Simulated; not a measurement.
# K: the cost of one run

Program: an electronic-structure code. Level of theory: DFT PBE, scalar-relativistic, plane waves, PAW. These are calculated values, not measurements.

1 further run of the same task is left out (set aside as unsound or not needed).

**1. Starting point**

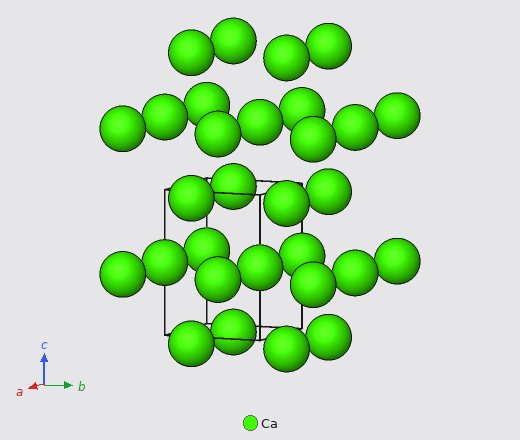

Start, viewed slightly off an axis; calcium green. 2×2×2 cells are drawn. Atoms on the faces are drawn again on the opposite ones. The cell drawn here is the conventional one.

Structure file:

```cif
data_structure
_symmetry_space_group_name_H-M 'P 1'
_symmetry_Int_Tables_number 1
_cell_length_a 3.9034
_cell_length_b 3.9034
_cell_length_c 3.9034
_cell_angle_alpha 119.881
_cell_angle_beta 119.893
_cell_angle_gamma 90.196
_cell_volume 42.13
loop_
_atom_site_label
_atom_site_type_symbol
_atom_site_fract_x
_atom_site_fract_y
_atom_site_fract_z
_atom_site_occupancy
Ca1 Ca 0.50000 0.50000 0.00000 1
```

It goes back to an entry of the Materials Project, which need not be the stable form.

It is the result of an earlier relaxation at this level (volume 42.13 Å³/atom; gap on the mesh: none (metal)).

**2. Swap Ca → K**

K starts from the relaxed positions of Ca, with all lengths scaled by 1.106, a guess from tabulated radii.

**3. A first look at the start (K)**

input.yaml reads:

```yaml
crystal:
  lattice:
    - [-2.1626568863, 2.162274114, 3.047720472]
    - [2.1626568863, -2.162274114, 3.047720472]
    - [2.1626568863, 2.162274114, -3.047720472]
  atoms:
    - { symbol: K, position: [0.5, 0.5, 0.0] }
basis:
  ecutwfc: 420
kpoints:
  mp_grid: { grid: [6, 6, 6] }
hamiltonian:
  xc: pbe
scf:
  occupations: { method: gaussian, width: 0.1 }
output:
  forces: true
  stress: true
  eigenvalues: true
```

Started as:

```bash
$ dft run input.yaml --threads 1 --pin off --max-ram 1331MiB --backend cpu --events-out ev --progress --plain --runs-dir out
```

**Question.** How long does this run take on 1 thread of an Arm CPU, shared host, and how much memory does it need?

About 1.4 s, with a peak of 0.28 GiB.
